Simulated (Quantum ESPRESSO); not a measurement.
# How the atoms sit in SrFe₂As₂

SrFe₂As₂ in the tetragonal space group I4/mmm, with a = 3.941 Å and c = 11.159 Å. Cell and atoms were relaxed with PBEsol in Quantum ESPRESSO.

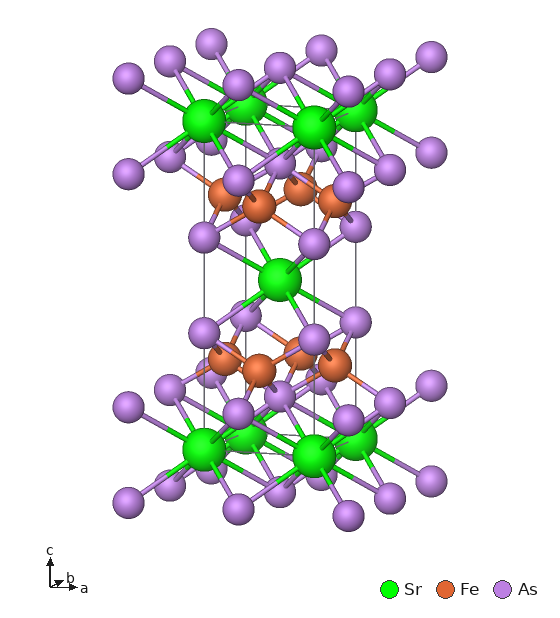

The frame is the conventional cell. Atoms beyond the cell are drawn where they complete the neighbours of those inside.

**By how many As atoms is Sr surrounded, and in which shape?** Eight As, at the corners of a distorted cube, 3.22 Å away.

**By how many As atoms is Fe surrounded, and in which shape?** Four As, at the corners of a distorted tetrahedron, 2.29 Å away.

**And seen from As: to which atoms is it bound?** To four Fe and four Sr.

Run time: 25 min on 4 MPI ranks of Intel Xeon 6975P-C (Granite Rapids), shared host (Quantum ESPRESSO's pw.x, cell relaxation, PBEsol, spin-polarised, SrFe2As2, 5 atoms, k-mesh 8×8×8, cutoff 612.3 eV).

[This study's Quantum ESPRESSO runs used version 7.5.]
